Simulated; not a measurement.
## Geometry relaxation, with input and output: HF

System: HF.
Method: RKS PBE0-D4/def2-TZVP.

Figures and captions count atoms from 1; the log counts them from 0 in places.

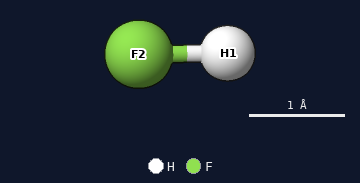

**Figure 1.** The starting structure (ball-and-stick view, seen on its broad side; atoms are numbered from 1 in the order of the input). Bond lengths as drawn: F–H 0.94 Å.

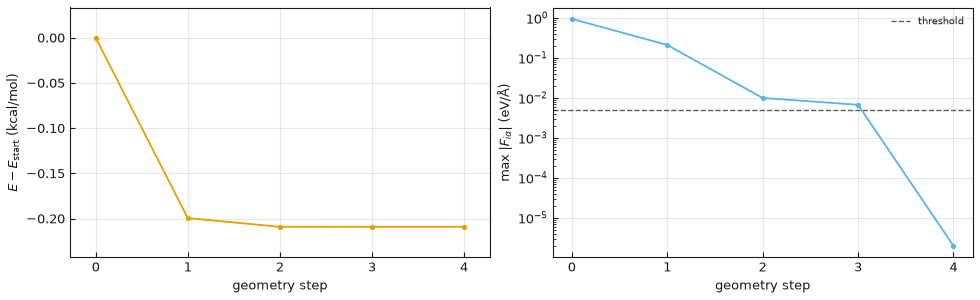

**Figure 2.** Progress of the relaxation, step by step (the first geometry is step 0 here and step 1 in the log). The largest moves after the best rigid fit, 0.009 Å, are those of H1 and F2. By element the largest moves are F 0.009 Å, H 0.009 Å. Among the contacts that change: H1–F2 0.938 → 0.920 Å. The energy falls by 0.21 kcal/mol in 4 geometry steps. Largest force component: 0.95 eV/Å at the start, under 0.0001 eV/Å at the end. (Atoms are counted from 1 in the order of the input.)

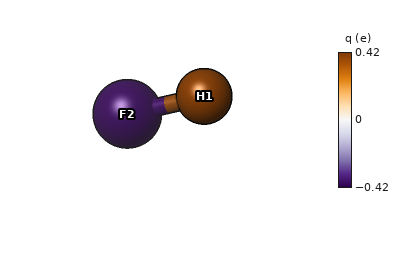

**Figure 3.** Mulliken charges, as the colour of each atom (ball-and-stick view, seen at a tilt; atoms are numbered from 1 in the order of the input). By element: H +0.40 and F −0.40 e.

These pictures come from the run below.

## Input
```yaml
crystal:
  periodic: [false, false, false]
  atoms:
    - {symbol: H, position_ang: [0.982516, -1.365741, -0.604993]}
    - {symbol: F, position_ang: [1.186657, -2.249804, -0.368235]}
basis:
  gaussian: {orbitals: def2-TZVP}
hamiltonian: {xc: pbe0, dispersion: d4}
relax: {f_tol: 0.005, max_steps: 200}
```

Launch command:
```bash
dft run in.yaml --threads 4 --pin off --events-out ev --progress --plain --max-ram 9574MiB
```

## The program's output
```
Functional definition: PBE0
  name "PBE0"
  cite "Adamo & Barone, J. Chem. Phys. 110, 6158 (1999) doi:10.1063/1.478522"
  cite "Perdew, Burke & Ernzerhof, Phys. Rev. Lett. 77, 3865 (1996) doi:10.1103/PhysRevLett.77.3865"
  parent pbe
  parameter a = 0.25
  parameter kappa = 0.804
  parameter beta = 0.06672455060314922
  exchange = (1 - a)*pbe_x(kappa = kappa, mu = beta*pi^2/3) + a*exact_x
  correlation = pbe_c(beta = beta)
200 factors; their error is unknown
mean field evaluation 1: about -2730.4109 eV, gradient 3.1e1 eV
mean field evaluation 2: about -2729.0867 eV, gradient 4.6e1 eV
mean field evaluation 4: about -2731.7799 eV, gradient 1.3e-1 eV
mean field evaluation 8: about -2731.7926 eV, gradient 1.1e-2 eV
mean field -2731.79262623 eV, -100.3915273382 hartree, gradient 6.9e-6 eV, S^2 0.000000; 0 other end points of the search recorded, 0 dependent functions left out
the calculation of the forces begins
reference -2731.79263492 eV, -100.3915276577 hartree; 5, 5 occupied and 32, 32 virtual orbitals, 200 factors
relax step   1: F+E_penalty+E_count = -2731.79414530 eV  Δ(F+E_penalty+E_count) = +0.000e0 eV  max|allowed force component| = 9.482e-1 eV/Å  Δτ_max = 0.0000 Å  (21 SCF iters, accepted)
these checks for a lower state are left out or cut short: starts, cluster_reference, orbital_swaps, neighbouring_geometries, increment
200 factors; their error is unknown
mean field evaluation 16: about -2731.7886 eV, gradient 2.1e-3 eV
mean field -2731.80127944 eV, -100.3918453380 hartree, gradient 2.4e-5 eV, S^2 0.000000; 0 other end points of the search recorded, 0 dependent functions left out
the calculation of the forces begins
reference -2731.80128793 eV, -100.3918456501 hartree; 5, 5 occupied and 32, 32 virtual orbitals, 200 factors
relax step   2: F+E_penalty+E_count = -2731.80279396 eV  Δ(F+E_penalty+E_count) = -8.649e-3 eV  max|allowed force component| = 2.108e-1 eV/Å  Δτ_max = 0.0070 Å  (25 SCF iters, accepted)
these checks for a lower state are left out or cut short: starts, cluster_reference, orbital_swaps, neighbouring_geometries, increment
200 factors; their error is unknown
mean field -2731.80169911 eV, -100.3918607604 hartree, gradient 2.5e-5 eV, S^2 0.000000; 0 other end points of the search recorded, 0 dependent functions left out
the calculation of the forces begins
reference -2731.80170754 eV, -100.3918610704 hartree; 5, 5 occupied and 32, 32 virtual orbitals, 200 factors
relax step   3: F+E_penalty+E_count = -2731.80321234 eV  Δ(F+E_penalty+E_count) = -4.184e-4 eV  max|allowed force component| = 9.961e-3 eV/Å  Δτ_max = 0.0020 Å  (25 SCF iters, accepted)
these checks for a lower state are left out or cut short: starts, cluster_reference, orbital_swaps, neighbouring_geometries, increment
200 factors; their error is unknown
mean field evaluation 32: about -2731.7890 eV, gradient 2.0e-5 eV
mean field -2731.80169951 eV, -100.3918607753 hartree, gradient 2.5e-5 eV, S^2 0.000000; 0 other end points of the search recorded, 0 dependent functions left out
the calculation of the forces begins
reference -2731.80170795 eV, -100.3918610855 hartree; 5, 5 occupied and 32, 32 virtual orbitals, 200 factors
relax step   4: F+E_penalty+E_count = -2731.80321284 eV  Δ(F+E_penalty+E_count) = -5.012e-7 eV  max|allowed force component| = 6.711e-3 eV/Å  Δτ_max = 0.0001 Å  (25 SCF iters, accepted)
these checks for a lower state are left out or cut short: starts, cluster_reference, orbital_swaps, neighbouring_geometries, increment
200 factors; their error is unknown
mean field -2731.80169997 eV, -100.3918607921 hartree, gradient 2.5e-5 eV, S^2 0.000000; 0 other end points of the search recorded, 0 dependent functions left out
the calculation of the forces begins
reference -2731.80170840 eV, -100.3918611022 hartree; 5, 5 occupied and 32, 32 virtual orbitals, 200 factors
relax step   5: F+E_penalty+E_count = -2731.80321326 eV  Δ(F+E_penalty+E_count) = -4.175e-7 eV  max|allowed force component| = 1.731e-6 eV/Å  Δτ_max = 0.0001 Å  (25 SCF iters, accepted)
200 factors; their error is unknown
mean field evaluation 64: about -2731.8017 eV, gradient 1.7e-4 eV
mean field -2731.80169997 eV, -100.3918607921 hartree, gradient 2.5e-5 eV, S^2 0.000000; 1 other end points of the search recorded, 0 dependent functions left out
the calculation of the forces begins
reference -2731.80170840 eV, -100.3918611022 hartree; 5, 5 occupied and 32, 32 virtual orbitals, 200 factors
Total energy: -2731.80322170 eV, -100.3919167147 hartree
Atom 0 at     0.984438    -1.374063    -0.602764 Å, force     0.000000    -0.000002     0.000000 eV/Å
Atom 1 at     1.184735    -2.241482    -0.370464 Å, force    -0.000000     0.000002    -0.000000 eV/Å
Dipole moment:    -0.087260     0.377894    -0.101203 e Å
```

## Trajectory as extended XYZ (Å, eV, eV/Å), 5 frames, from step=1 to step=5
```
2
Properties=species:S:1:pos:R:3:forces:R:3 step=1 energy=-2731.79414
H     0.9825   -1.3657   -0.6050    0.2189  -0.9482   0.2539
F     1.1867   -2.2498   -0.3682   -0.2189   0.9482  -0.2539
2
Properties=species:S:1:pos:R:3:forces:R:3 step=2 energy=-2731.80279
H     0.9840   -1.3723   -0.6032    0.0487  -0.2108   0.0565
F     1.1851   -2.2432   -0.3700   -0.0487   0.2108  -0.0565
2
Properties=species:S:1:pos:R:3:forces:R:3 step=3 energy=-2731.80321
H     0.9845   -1.3741   -0.6027   -0.0023   0.0100  -0.0027
F     1.1847   -2.2414   -0.3705    0.0023  -0.0100   0.0027
2
Properties=species:S:1:pos:R:3:forces:R:3 step=4 energy=-2731.80321
H     0.9844   -1.3740   -0.6028    0.0015  -0.0067   0.0018
F     1.1847   -2.2415   -0.3704   -0.0015   0.0067  -0.0018
2
Properties=species:S:1:pos:R:3:forces:R:3 step=5 energy=-2731.80321
H     0.9844   -1.3741   -0.6028    0.0000   0.0000   0.0000
F     1.1847   -2.2415   -0.3705    0.0000   0.0000   0.0000
```

## Summary

| quantity | value |
| --- | --- |
| outcome | converged |
| total energy | −2731.8032 eV |
| mean-field energy | −2731.8017 eV |
| dispersion energy | −0.0015 eV |
| SCF solution under orbital rotations | stable |
| largest force (length of the vector) at the end | under 0.001 eV/Å |
| dipole moment | 1.93 D |
| hardware | 4 threads of Arm Neoverse V2, 23 GiB of memory available, shared host |
| peak memory | 0.46 GiB |

Cost: the PBE0-D4/def2-TZVP relaxation behind this (2 atoms in its input) took 0.5 s of wall time on 4 threads of Arm Neoverse V2. The machine was shared, so the time is rough. The program was a development build.
